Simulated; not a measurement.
# LiLaO2 (P2_1/c): O_i (6-fold void), q = −2

One charge state (−2) of a self-interstitial in LiLaO2 (P2_1/c), run in a cell of 64 host atoms with 1 O put in.

Program: an electronic-structure code. Level of theory: plane-wave PAW DFT, PBEsol; relaxation and single points of a defect supercell at fixed charge in a uniform background. Results are calculated unless marked as measured.

## 1. The starting structure

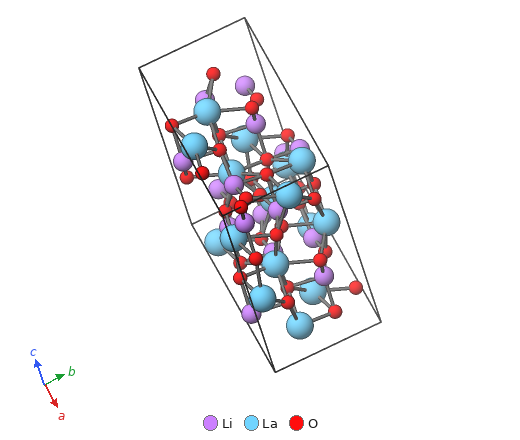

Start, viewed slightly off an axis; lithium purple, lanthanum blue, oxygen red.

The cell holds 65 atoms: 16 Li, 16 La and 33 O. Cell: a = 10.981 Å, b = 9.563 Å, c = 10.981 Å, α = 111.2°, β = 111.8°, γ = 111.1°. It derives from LiLaO2 (space group P2_1/c). Nearest the centre at fractional (0.441, 0.634, 0.553): O65 at 0.00 Å, La17 at 2.03 Å, O61 at 2.05 Å, La30 at 2.05 Å, O52 at 2.07 Å, Li12 at 2.08 Å, O46 at 2.11 Å, Li1 at 2.44 Å. The cell carries charge −2.

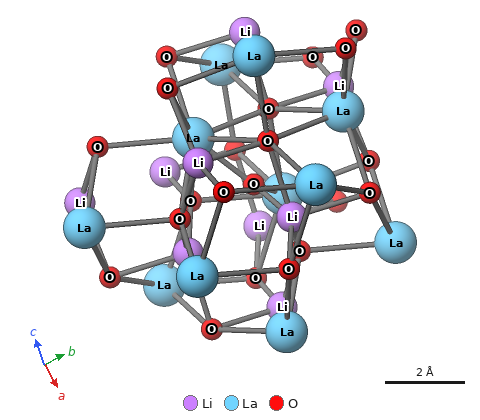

The atoms within 5 Å of the centre.

Known beforehand: the electronic dielectric constant, (4.50, 4.58, 4.51), and the static one, principal values (19.87, 20.07, 24.42), from a response run on this crystal (DFPT, PBEsol) at that run's own cell.

The cell's shortest repeat is 9.6 Å.

The run is spin-polarised, with the moment locked to 2 μB.

## 2. Relaxing the atoms, PBEsol

Each atom starts 0.05 Å or so off its site in a random direction. Forces are taken at one point at (¼, ¼, ¼). The cell holds 2 electrons more than the neutral one, with a uniform background that keeps it neutral on the whole. The moment is locked at 2 μB to get this spin state; other moments, where tried, are runs of their own.

Input file qm2_M2.relax/input.yaml:

```yaml
crystal:
  lattice:
    - [-7.10172383, 6.15869257, 5.67639954]
    - [4.55785073, -6.15869257, 5.72242795]
    - [7.10172383, 6.15869257, -5.67639954]
  atoms:
    - { symbol: Li, position: [0.33570452, 0.3238903, 0.34722589] }
    - { symbol: Li, position: [0.33570452, 0.8238903, 0.84722589] }
    - { symbol: Li, position: [0.83570452, 0.3238903, 0.84722589] }
    - { symbol: Li, position: [0.83570452, 0.8238903, 0.34722589] }
    - { symbol: Li, position: [0.02333559, 0.4261097, 0.26181421] }
    - { symbol: Li, position: [0.02333559, 0.9261097, 0.76181421] }
    - { symbol: Li, position: [0.52333559, 0.4261097, 0.76181421] }
    - { symbol: Li, position: [0.52333559, 0.9261097, 0.26181421] }
    - { symbol: Li, position: [0.16429548, 0.1761097, 0.65277411] }
    - { symbol: Li, position: [0.16429548, 0.6761097, 0.15277411] }
    - { symbol: Li, position: [0.66429548, 0.1761097, 0.15277411] }
    - { symbol: Li, position: [0.66429548, 0.6761097, 0.65277411] }
    - { symbol: Li, position: [0.47666441, 0.0738903, 0.73818579] }
    - { symbol: Li, position: [0.47666441, 0.5738903, 0.23818579] }
    - { symbol: Li, position: [0.97666441, 0.0738903, 0.23818579] }
    - { symbol: Li, position: [0.97666441, 0.5738903, 0.73818579] }
    - { symbol: La, position: [0.31346854, 0.49787746, 0.61403179] }
    - { symbol: La, position: [0.31346854, 0.99787746, 0.11403179] }
    - { symbol: La, position: [0.81346854, 0.49787746, 0.11403179] }
    - { symbol: La, position: [0.81346854, 0.99787746, 0.61403179] }
    - { symbol: La, position: [0.11615433, 0.25212254, 0.06559107] }
    - { symbol: La, position: [0.11615433, 0.75212254, 0.56559107] }
    - { symbol: La, position: [0.61615433, 0.25212254, 0.56559107] }
    - { symbol: La, position: [0.61615433, 0.75212254, 0.06559107] }
    - { symbol: La, position: [0.18653146, 0.00212254, 0.38596821] }
    - { symbol: La, position: [0.18653146, 0.50212254, 0.88596821] }
    - { symbol: La, position: [0.68653146, 0.00212254, 0.88596821] }
    - { symbol: La, position: [0.68653146, 0.50212254, 0.38596821] }
    - { symbol: La, position: [0.38384567, 0.24787746, 0.93440893] }
    - { symbol: La, position: [0.38384567, 0.74787746, 0.43440893] }
    - { symbol: La, position: [0.88384567, 0.24787746, 0.43440893] }
    - { symbol: La, position: [0.88384567, 0.74787746, 0.93440893] }
    - { symbol: O, position: [0.12729314, 0.05250471, 0.16469353] }
    - { symbol: O, position: [0.12729314, 0.55250471, 0.66469353] }
    - { symbol: O, position: [0.62729314, 0.05250471, 0.66469353] }
    - { symbol: O, position: [0.62729314, 0.55250471, 0.16469353] }
    - { symbol: O, position: [0.11218881, 0.19749529, 0.82478842] }
    - { symbol: O, position: [0.11218881, 0.69749529, 0.32478842] }
    - { symbol: O, position: [0.61218881, 0.19749529, 0.32478842] }
    - { symbol: O, position: [0.61218881, 0.69749529, 0.82478842] }
    - { symbol: O, position: [0.37270686, 0.44749529, 0.83530647] }
    - { symbol: O, position: [0.37270686, 0.94749529, 0.33530647] }
    - { symbol: O, position: [0.87270686, 0.44749529, 0.33530647] }
    - { symbol: O, position: [0.87270686, 0.94749529, 0.83530647] }
    - { symbol: O, position: [0.38781119, 0.30250471, 0.17521158] }
    - { symbol: O, position: [0.38781119, 0.80250471, 0.67521158] }
    - { symbol: O, position: [0.88781119, 0.30250471, 0.67521158] }
    - { symbol: O, position: [0.88781119, 0.80250471, 0.17521158] }
    - { symbol: O, position: [0.08328271, 0.18499896, 0.47130777] }
    - { symbol: O, position: [0.08328271, 0.68499896, 0.97130777] }
    - { symbol: O, position: [0.58328271, 0.18499896, 0.97130777] }
    - { symbol: O, position: [0.58328271, 0.68499896, 0.47130777] }
    - { symbol: O, position: [0.28630881, 0.06500104, 0.64828375] }
    - { symbol: O, position: [0.28630881, 0.56500104, 0.14828375] }
    - { symbol: O, position: [0.78630881, 0.06500104, 0.14828375] }
    - { symbol: O, position: [0.78630881, 0.56500104, 0.64828375] }
    - { symbol: O, position: [0.41671729, 0.31500104, 0.52869223] }
    - { symbol: O, position: [0.41671729, 0.81500104, 0.02869223] }
    - { symbol: O, position: [0.91671729, 0.31500104, 0.02869223] }
    - { symbol: O, position: [0.91671729, 0.81500104, 0.52869223] }
    - { symbol: O, position: [0.21369119, 0.43499896, 0.35171625] }
    - { symbol: O, position: [0.21369119, 0.93499896, 0.85171625] }
    - { symbol: O, position: [0.71369119, 0.43499896, 0.85171625] }
    - { symbol: O, position: [0.71369119, 0.93499896, 0.35171625] }
  supercell: [1, 1, 1]
  defects:
    - { interstitial: { symbol: O, position: [0.441262, 0.633824, 0.55312] } }
total_charge: -2
basis:
  ecutwfc: 420
  xc_grid: 2
hamiltonian:
  xc: pbesol
kpoints:
  mp_grid: { grid: [1, 1, 1], shift: [0.25, 0.25, 0.25] }
magnetization:
  spin_polarized: true
  initial_magnetization: 2
  spin_locking: { lock_magnetization: hard }
scf:
  occupations: { method: fixed }
  max_iter: 80
output:
  forces: true
  charged_corrections:
    epsilon: [4.5, 4.58, 4.51]
    static_epsilon: [[20.94, 0.0, 1.74], [0.0, 19.87, 0.0], [1.74, 0.0, 23.55]]
relax:
  f_tol: 0.02
  max_steps: 80
  random_displacement: { amplitude: 0.05, seed: 6305 }
checkpoint:
  write: "../qm2_M2.relax.run"
  compress: false
  write_wavefunctions: true
  write_every: 100000
```

Run with:

```sh
dft run input.yaml --threads 4 --pin off --max-ram 7536MiB --backend cpu --events-out ev --progress --plain --runs-dir out
```

Numbers of over 12 decimals in the logs are rounded to 6 here.

What it wrote:

```text
[... repeated set-up lines and file paths are left out, and long positions are rounded to six places ...]
Engine: dft, aarch64-unknown-linux-gnu
Pseudopotentials: kind: paw
Pseudopotential: Li, paw, valence charge 3, recommended cutoff 420 eV (normal), Li.paw
Pseudopotential: La, paw, valence charge 11, recommended cutoff 420 eV (normal), La.paw
Pseudopotential: O, paw, valence charge 6, recommended cutoff 420 eV (normal), O.paw
Functional definition: PBEsol
  exchange = pbesol_x
  correlation = pbesol_c
Crystal: 65 atoms, lattice volume = 819.245 Å³
Basis set: ecut = 420 eV, 16015 PW (Γ), exchange–correlation on 150×128×150 points (8 copies of the dense FFT grid, shifted against one another)
Bands: 278, of which v1, the nominal top of the filled ones, is band 212 counted from 1 (211 counted from 0)
Symmetry: 1 space group operations
k-points: 1
Non-local potential: Li, projectors of the file, l = 0: 3, l = 1: 2, l = 2: 1
Non-local potential: La, projectors of the file, l = 0: 3, l = 1: 2, l = 2: 2, l = 3: 3
Non-local potential: O, projectors of the file, l = 0: 2, l = 1: 2, l = 2: 1
PAW form: soft (Blöchl's): semilocal exchange-correlation on the pseudo side does not see the compensation charge
PAW frozen core: La, regenerated for the run's functional, and the local potential with it (the file was generated under x = pbe(κ = 0.804, μ = 0.219515), c = pbe(β = 0.066725))
PAW frozen core: O, regenerated for the run's functional, and the local potential with it (the file was generated under x = pbe(κ = 0.804, μ = 0.219515), c = pbe(β = 0.066725))
PAW one-centre angular grid: Li, 110 points (default); XC on 64 Gauss nodes
PAW one-centre angular grid: La, 590 points (default); XC on 64 Gauss nodes
PAW one-centre angular grid: O, 110 points (default); XC on 64 Gauss nodes
Initial density: superposition of atomic densities (chi_scale 0.1, normalization cell, long waves kept (reshape's long-wave potential 0.21 eV rms))
Starting moments: Σ|m| = 2 μB on 65 of 65 sites
Initial wavefunctions: pseudopotential atomic-orbital guess
Functional: x = pbesol(κ = 0.804, μ = 0.123457), c = pbesol(β = 0.046)
SCF iter   1: F=—  HF=-120417.143103 eV  |F-HF|=—  |Δ(HF+E_count)|=         —  Δρ=4.15e-2 (↑4.15e-2 ↓4.09e-2)  dr2=6.34e1  dr2_m=3.57e-1  M=2.000 μB ∫|m|=2.034 μB  β_m=0.30  ethr=3.10e-3  ⟨swp⟩=4.5  Hψ=1900  notcnv=0  defer=90
preconditioner: auto → Resta (q_TF=auto, 2.445 Å⁻¹)  ε∞=6.2  [insulator: Δε(μ)=0.034 eV  Ē_g=10.826 eV  n_scr=206 (ndim 8)  ℏωp=24.6 eV  f_vac=0.000  ε∞_Penn≈6.2]
spin=Collinear: Resta preconditioning applied to the charge; magnetization (m = ρ↑ − ρ↓) channel mixes plain (no charge-response kernel on spin).
SCF iter   2: F=—  HF=-120408.247047 eV  |F-HF|=—  |Δ(HF+E_count)|=    8.90e0  Δρ=1.66e-2 (↑1.60e-2 ↓1.66e-2)  dr2=8.94e0  dr2_m=3.23e-1  M=2.000 μB ∫|m|=2.023 μB  β_m=0.34  ethr=3.10e-3  ⟨swp⟩=5.0  Hψ=1000  notcnv=0  defer=120
SCF iter   3: F=—  HF=-120407.786941 eV  |F-HF|=—  |Δ(HF+E_count)|=   4.60e-1  Δρ=1.09e-2 (↑9.97e-3 ↓1.09e-2)  dr2=3.89e0  dr2_m=1.42e-1  M=2.000 μB ∫|m|=2.025 μB  β_m=0.61  ethr=2.11e-3  ⟨swp⟩=3.5  Hψ=609  notcnv=0  defer=128
SCF iter   4: F=—  HF=-120407.651024 eV  |F-HF|=—  |Δ(HF+E_count)|=   1.36e-1  Δρ=4.90e-3 (↑4.90e-3 ↓4.58e-3)  dr2=7.63e-1  dr2_m=1.54e-2  M=2.000 μB ∫|m|=2.081 μB  β_m=0.57  ethr=9.18e-4  ⟨swp⟩=4.0  Hψ=908  notcnv=0  defer=124
SCF iter   5: F=—  HF=-120407.573055 eV  |F-HF|=—  |Δ(HF+E_count)|=   7.80e-2  Δρ=1.47e-3 (↑1.47e-3 ↓1.46e-3)  dr2=8.62e-2  dr2_m=1.59e-3  M=2.000 μB ∫|m|=2.103 μB  β_m=0.68  ethr=1.80e-4  ⟨swp⟩=4.5  Hψ=972  notcnv=0  defer=124
SCF iter   6: F=—  HF=-120407.590990 eV  |F-HF|=—  |Δ(HF+E_count)|=   1.79e-2  Δρ=1.73e-3 (↑9.37e-4 ↓1.73e-3)  dr2=5.65e-2  dr2_m=2.95e-3  M=2.000 μB ∫|m|=2.110 μB  β_m=0.64  ethr=2.03e-5  ⟨swp⟩=5.0  Hψ=883  notcnv=0  defer=128
SCF iter   7: F=—  HF=-120407.590387 eV  |F-HF|=—  |Δ(HF+E_count)|=   6.03e-4  Δρ=6.79e-4 (↑4.16e-4 ↓6.79e-4)  dr2=8.99e-3  dr2_m=3.97e-4  M=2.000 μB ∫|m|=2.113 μB  β_m=0.62  ethr=1.33e-5  ⟨swp⟩=4.0  Hψ=808  notcnv=0  defer=128
SCF iter   8: F=—  HF=-120407.590208 eV  |F-HF|=—  |Δ(HF+E_count)|=   1.79e-4  Δρ=2.87e-4 (↑2.11e-4 ↓2.87e-4)  dr2=1.97e-3  dr2_m=7.43e-5  M=2.000 μB ∫|m|=2.114 μB  β_m=0.62  ethr=2.12e-6  ⟨swp⟩=2.5  Hψ=930  notcnv=0  defer=128
SCF iter   9: F=—  HF=-120407.590212 eV  |F-HF|=—  |Δ(HF+E_count)|=   3.69e-6  Δρ=1.01e-4 (↑9.17e-5 ↓1.01e-4)  dr2=3.14e-4  dr2_m=6.58e-6  M=2.000 μB ∫|m|=2.113 μB  β_m=0.68  ethr=4.65e-7  ⟨swp⟩=2.0  Hψ=810  notcnv=0  defer=128
SCF iter  10: F=—  HF=-120407.590245 eV  |F-HF|=—  |Δ(HF+E_count)|=   3.26e-5  Δρ=6.90e-5 (↑5.17e-5 ↓6.90e-5)  dr2=1.26e-4  dr2_m=1.70e-6  M=2.000 μB ∫|m|=2.113 μB  β_m=0.62  ethr=7.41e-8  ⟨swp⟩=2.5  Hψ=801  notcnv=0  defer=128
SCF iter  11: F=—  HF=-120407.590240 eV  |F-HF|=—  |Δ(HF+E_count)|=   4.93e-6  Δρ=1.93e-5 (↑1.66e-5 ↓1.93e-5)  dr2=9.24e-6  dr2_m=7.45e-7  M=2.000 μB ∫|m|=2.112 μB  β_m=0.70  ethr=2.36e-9  ⟨swp⟩=4.0  Hψ=2117  notcnv=0
SCF iter  12: F=—  HF=-120407.590243 eV  |F-HF|=—  |Δ(HF+E_count)|=   3.15e-6  Δρ=1.19e-5 (↑1.19e-5 ↓1.01e-5)  dr2=4.23e-6  dr2_m=2.15e-7  M=2.000 μB ∫|m|=2.112 μB  β_m=0.72  ethr=2.18e-9  ⟨swp⟩=5.0  Hψ=1372  notcnv=0
[...]
relax step  22: F+E_penalty+E_count = -120411.78499095 eV  Δ(F+E_penalty+E_count) = -4.715e-3 eV  max|allowed force component| = 4.479e-2 eV/Å  Δτ_max = 0.0488 Å  (9 SCF iters, accepted)
relax step  23: F+E_penalty+E_count = -120411.78846265 eV  Δ(F+E_penalty+E_count) = -3.472e-3 eV  max|allowed force component| = 2.974e-2 eV/Å  Δτ_max = 0.0476 Å  (7 SCF iters, dr2 threshold 4.58e-7 eV, accepted)
relax step  24: F+E_penalty+E_count = -120411.79013382 eV  Δ(F+E_penalty+E_count) = -1.671e-3 eV  max|allowed force component| = 5.139e-2 eV/Å  Δτ_max = 0.0726 Å  (9 SCF iters, accepted)
relax step  25: F+E_penalty+E_count = -120411.79122084 eV  Δ(F+E_penalty+E_count) = -1.087e-3 eV  max|allowed force component| = 2.857e-2 eV/Å  Δτ_max = 0.0116 Å  (6 SCF iters, dr2 threshold 1.16e-6 eV, accepted)
relax step  26: F+E_penalty+E_count = -120411.79024360 eV  Δ(F+E_penalty+E_count) = +9.772e-4 eV  max|allowed force component| = 6.802e-2 eV/Å  Δτ_max = 0.0494 Å  (8 SCF iters, rejected (line search))
[...]
relax step  27: F+E_penalty+E_count = -120411.79229635 eV  Δ(F+E_penalty+E_count) = -1.076e-3 eV  max|allowed force component| = 1.899e-2 eV/Å  Δτ_max = 0.0242 Å  (8 SCF iters, accepted)
NSCF: frozen V_eff on 1 k-points
the band table was solved once a step of the walk had ended and its energy, with any forces and stress, was formed, with the checks that follow a solve (2877 applications of the Hamiltonian). They found nothing against the state; [...]
SCF converged after 8 iterations
Stability checked in part: among states of this total moment the steps that led to this state did not find it unstable. No probe was made; neither looks for a lower state of another moment (fixed_total_moment; see scf.lower_state_search)
Magnetization: 2.0000 μB (213.0000 up, 211.0000 down)
Absolute magnetization: 2.1363 μB (∫|ρ↑−ρ↓|, with the PAW one-centre terms)
Spin contamination: 0.0061 ħ² per cell (⟨S²⟩ above its minimum at these occupations)
Per-site moments (μB) at R_I (Å): [(0.000702492, 0.827944), (0.000786652, 0.791113), (0.000212428, 0.774902), [... 62 left out ...]
Free energy (F): -120411.792296 eV
Harris-Foulkes:  -120411.792296 eV  (|F-HF|=2.39e-9)
Internal energy: -120411.792296 eV  (E = F + TS)
E sigma→0 (E₀):  -120411.792296 eV
Fermi energy:    11.163833 (↑ 12.277836, ↓ 8.738259) eV
--- Per-component energies (eV) ---
  E_band       = -1204.114499
  E_kinetic    = 9286.819987
  E_local      = -16286.589728  (includes V_loc(G=0)·N_el)
  E_nonlocal   = 2642.758391
  E_hartree    = 5661.011854
  E_xc         = -4853.926500
  E_vxc        = -5748.765616  (∫ρ·V_xc dr)
  E_paw        = -90613.472608  (= ΣΔE_a)
  E_vpaw       = -2420.443595  (= ΣTr[D̂ρ^β])
  E_aug_tail   = 0.079987  (compensation charges beyond the density's cutoff)
  E_ewald      = -26252.350333
  E_core_change = 3.876652  (= ΣΔE_core)
  E_smearing   = -0.000000  (= −TS)
  E_closure    = 0.000000  (closes the sum)
  E_deformation_potential = -41.486620  (in the stress; not in F)
  Σ components = -120411.792296   (vs F -120411.792296, Δ=0.00e0)
--- Forces (eV/Å), atoms counted from 1 ---
  atom   1  Li     0.00731586     0.00018742    -0.00324524
  atom   2  Li     0.00226431    -0.00022232    -0.00473554
  [... 9 atoms left out ...]
  atom  12  Li    -0.00402182     0.00857483     0.00295199
  [... 4 atoms left out ...]
  atom  17  La     0.00356590     0.00753058     0.00823506
  [... 12 atoms left out ...]
  atom  30  La     0.00073117     0.00499243     0.00533469
  [... 9 atoms left out ...]
  atom  40  O     -0.00589998    -0.00413933    -0.00597425
  [... 5 atoms left out ...]
  atom  46  O     -0.00631669     0.00087260     0.00379400
  [... 5 atoms left out ...]
  atom  52  O      0.00807389    -0.01061197     0.00515349
  [... 4 atoms left out ...]
  atom  57  O      0.00110509    -0.00121173    -0.00224518
  [... 3 atoms left out ...]
  atom  61  O      0.00226791    -0.00056259    -0.00656972
  [... 3 atoms left out ...]
  atom  65  O     -0.00834439    -0.01898616    -0.00165514
  max |Σ_I F_I| component: 3.29e-5 eV/Å
--- Charged-cell corrections in eV (Makov–Payne, q = -2.000 e, ε = [[20.940, 0.000, 1.740], [0.000, 19.870, 0.000], [1.740, 0.000, 23.550]]) ---
  F (periodic)     = -120411.792296  (uncorrected; the corrections below are reported, never added to it)
  E_corr1          = +0.413392  (monopole, q²α_M/2ε̄L, of the cell on which ε is isotropic)
  F Makov-Payne    = -120411.378904  (F + E_corr1; no measured alignment; for a localised charge, not one spread in a band: unchecked)
  no potential alignment in this run, which stands beside a crystal: run the host's input off dft write-host-input, and read the two finished runs by dft place-levels (neither reads a slab, a wire or a sheet, whose cell leaves a vacuum)
--- Band table (eV) ---
  k-point 0 ↑: bands = ["-33.9931", "-33.9706", "-33.9286", "-33.9271", [... 270 left out ...] "14.1868", "14.2031", "14.2091", "14.2148"]
  k-point 0 ↓: bands = ["-33.9933", "-33.9698", "-33.9282", "-33.9164", [... 270 left out ...] "14.2042", "14.2160", "14.2203", "14.2274"]
--- Relaxed structure (27 steps of the walk, 23 accepted, 0 SCFs on fresh bases) ---
  F+E_penalty+E_count = -120411.79229635 eV   max|allowed force component| = 1.899e-2 eV/Å
  atoms:
    - { symbol: Li, position: [0.363500, 0.369125, 0.377185] }
    - { symbol: Li, position: [0.330379, 0.824975, 0.848063] }
    [... 9 atoms left out ...]
    - { symbol: Li, position: [0.693604, 0.696990, 0.653422] }
    [... 4 atoms left out ...]
    - { symbol: La, position: [0.317787, 0.501664, 0.617146] }
    [... 12 atoms left out ...]
    - { symbol: La, position: [0.376131, 0.740441, 0.431931] }
    [... 9 atoms left out ...]
    - { symbol: O, position: [0.625674, 0.704359, 0.852638] }
    [... 5 atoms left out ...]
    - { symbol: O, position: [0.376192, 0.807668, 0.678552] }
    [... 5 atoms left out ...]
    - { symbol: O, position: [0.597934, 0.704285, 0.443701] }
    [... 4 atoms left out ...]
    - { symbol: O, position: [0.411707, 0.304470, 0.535808] }
    [... 3 atoms left out ...]
    - { symbol: O, position: [0.169797, 0.397723, 0.335912] }
    [... 3 atoms left out ...]
    - { symbol: O, position: [0.495518, 0.634004, 0.558627] }
```

Elapsed: 10 min, on 4 threads of Arm Neoverse V1, shared host; peak memory 2.7 GiB; 41 min of CPU time.

Step by step (22 of 27):

```
step  energy less that of the first step (eV)  largest force component (eV/Å)
   1                                   0.0000                          5.2407
   2                                  -2.6777                          2.4617
   3                                  -3.5496                          1.4378
   5                                  -3.9922                          0.3737
   6                                  -4.0338                          0.1163
   7                                  -4.0538                          0.1707
   8                                  -4.0653                          0.1203
  10                                  -4.0923                          0.1390
  11                                  -3.9169                          0.5394
  12                                  -4.1125                          0.1227
  13                                  -4.1257                          0.1634
  15                                  -4.1491                          0.0527
  16                                  -4.1572                          0.1117
  17                                  -4.1662                          0.1049
  18                                  -4.1751                          0.0993
  20                                  -4.1900                          0.0475
  21                                  -4.1844                          0.1681
  22                                  -4.1947                          0.0448
  23                                  -4.1982                          0.0297
  25                                  -4.2010                          0.0286
  26                                  -4.2000                          0.0680
  27                                  -4.2021                          0.0190
```

Relaxation steps 11, 19, 21, 26 were tried and not accepted.

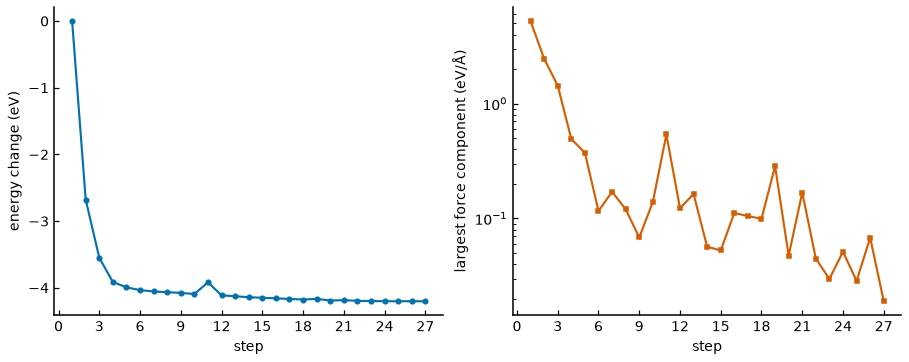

Energy and largest force along the relaxation.

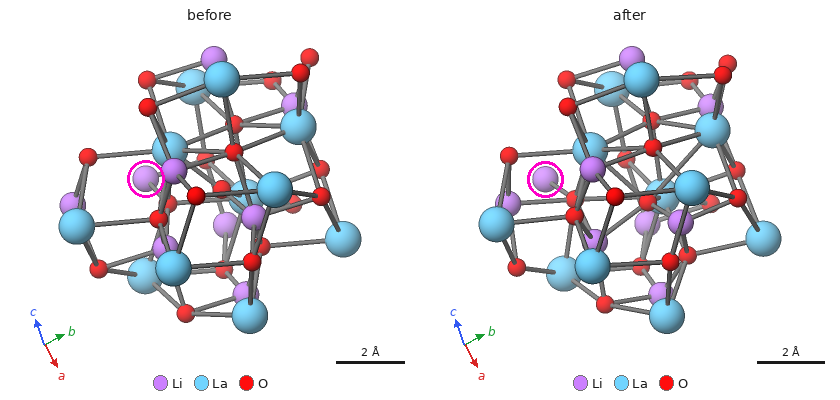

Before and after: the atoms that start within 5 Å of the centre. Li5, which moves most, is ringed if it is among them.

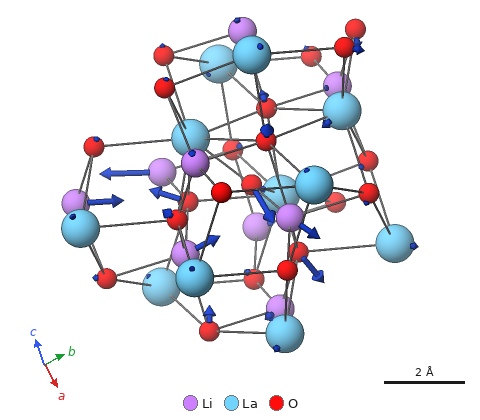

Displacements in the relaxation from the typed sites near the centre, exaggerated, the mean shift taken out; the longest in the cell stands for 0.61 Å.

The atoms that moved most (Å, from the sites as typed, ahead of the random displacement, the mean shift of all atoms taken out):

```
atom      dx      dy      dz  length
 Li5  -0.167  -0.074  -0.582   0.610
 O65  -0.347   0.368   0.272   0.574
 O52  -0.214  -0.197   0.345   0.451
Li15   0.139  -0.009   0.424   0.446
 O61   0.028  -0.137  -0.378   0.403
 Li1   0.220   0.078   0.241   0.336
Li12  -0.110   0.057   0.276   0.303
 O40   0.132   0.213  -0.048   0.255
```

The largest force component ends at 0.0190 eV/Å, within the tolerance of 0.02 eV/Å. The energy fell by 4.20 eV, counted from the randomly displaced start.

Neighbours of O65 at the end:

```
atom  distance (Å)
Li12         1.761
 Li1         2.011
 O52         2.105
La30         2.307
La17         2.359
 O40         2.689
 O46         2.734
 O61         2.751
```

[end of part 1 of 3]

[Logs are printed without paths, hosts, clocks, repeated set-up lines and the standing remarks that a program may print on its own settings, such as how far it seeks lower states.]

[Hosts, paths, dates, database ids (printed as entryN), source tags and the programs' standing remarks are cut or masked in the printed files.]

[A defect's name tells the site on which it was built; relaxed atoms can leave that site.]

[For some hosts the program warned that the k-mesh of the response run may be too coarse for force constants and the static dielectric constant; such warnings are not shown here.]
